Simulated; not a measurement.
## RbBi2: an electron-density study

Space group Fd-3m. The cell comes from a database of computed structures, not from a measurement.

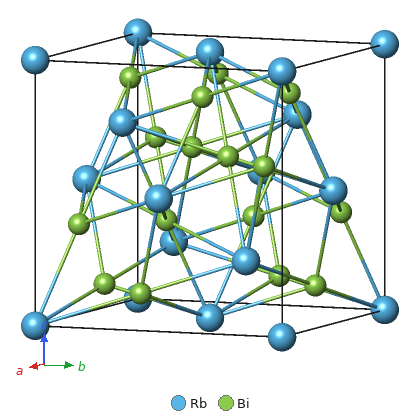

The conventional cell.

```
Rb Bi
1.0
     9.60279    0.00000    0.00000
     0.00000    9.60279    0.00000
     0.00000    0.00000    9.60279
Rb Bi
8 16
Direct
  0.00000 0.00000 0.00000
  0.50000 0.50000 0.00000
  0.50000 0.00000 0.50000
  0.00000 0.50000 0.50000
  0.25000 0.25000 0.25000
  0.75000 0.75000 0.25000
  0.75000 0.25000 0.75000
  0.25000 0.75000 0.75000
  0.62500 0.37500 0.37500
  0.12500 0.87500 0.37500
  0.12500 0.37500 0.87500
  0.62500 0.87500 0.87500
  0.62500 0.12500 0.12500
  0.12500 0.62500 0.12500
  0.12500 0.12500 0.62500
  0.62500 0.62500 0.62500
  0.87500 0.37500 0.12500
  0.37500 0.87500 0.12500
  0.37500 0.37500 0.62500
  0.87500 0.87500 0.62500
  0.87500 0.12500 0.37500
  0.37500 0.62500 0.37500
  0.37500 0.12500 0.87500
  0.87500 0.62500 0.87500
```

Level of theory: DFT PBE, scalar-relativistic, plane waves, PAW.

Core electrons are frozen (PAW), so the maps are meaningful between the atoms, not at the nuclei.

Part 1: Bonding charge

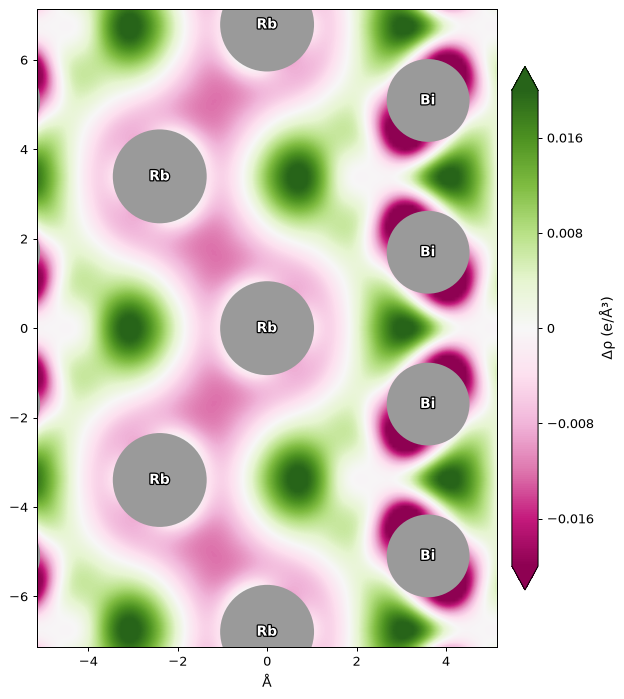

Deformation density (self-consistent density less superposed neutral spherical atoms): a map on the (110) plane of the conventional cell, with grey discs over the atomic cores. Cores are masked to 1.0 Å (Rb) and 0.9 Å (Bi).

Where does charge go when the atoms form this crystal?

Answer. Bi–Bi (3.40 Å): Δρ is +0.014 e/Å³ at the midpoint.
- Over the whole cell, outside the masked cores, the largest gain, 0.02 e/Å³, lies 1.7 Å from a bismuth nucleus, and the largest loss lies at the edge of the masked core of Bi.
- In all about 0.11 e an atom is rearranged against the free atoms.

Part 2: One group of states

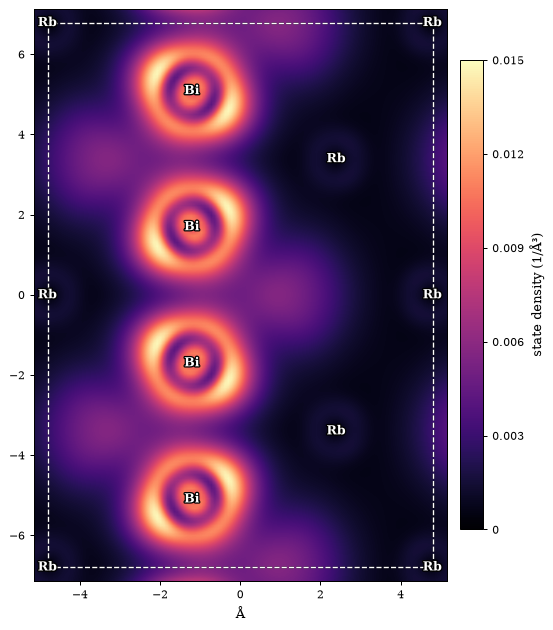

Density of the Kohn–Sham states from 0.0 to +1.2 eV about the Fermi level (the empty states just over the Fermi level), scaled to one electron a cell: a map on the (110) plane of the conventional cell.

What is the character of these states?

Answer. Löwdin projections on the PAW files' atomic orbitals give Bi 6p (95 %).
In space (atomic cells sized by Bader volumes) the density divides as Bi about 90 % and Rb about 10 %.

Part 3: Another level of theory

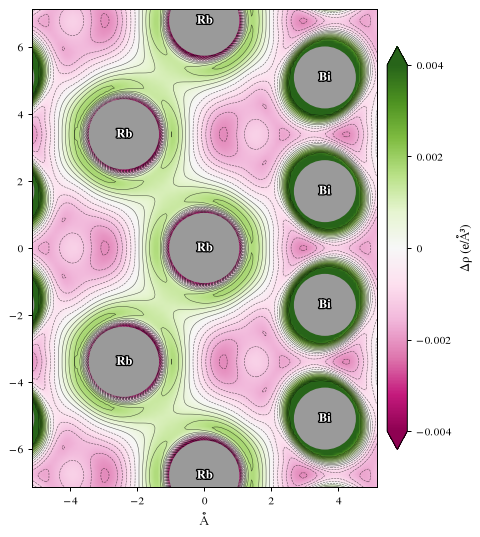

RbBi2: difference of two self-consistent densities at the same geometry, ρ(LDA) − ρ(PBE), on the (101) plane of the conventional cell. Grey discs cover the cores, where the PAW densities can't be compared. Cores are masked to 1.0 Å (Rb) and 0.9 Å (Bi).

Both runs: unnamed code, scalar-relativistic, plane waves and PAW, same cutoff, k-points and PAW files (made with PBE).

What differs between the two levels of theory?

Answer. Against PBE, and outside the masked cores, the largest gain lies at the edge of the masked core of Bi, and the largest loss lies at the edge of the masked core of Rb.
- Bader charges are Rb +0.70 and Bi −0.35 e with PBE and Rb +0.68 and Bi −0.34 e with LDA. Among metals such charges hang on how the charge between the atoms is shared out.
- At this volume the pressure is 1 GPa with PBE and −2 GPa with LDA.

Part 4: Putting it together

LDA binds more tightly than PBE and wants a smaller cell, which shows in its lower pressure at this volume.

Run times: 24 s (base cell), 12 s (state densities) and 21 s (LDA), on 2 threads of Intel(R) Xeon(R) Processor @ 2.70GHz, with other jobs on the host.
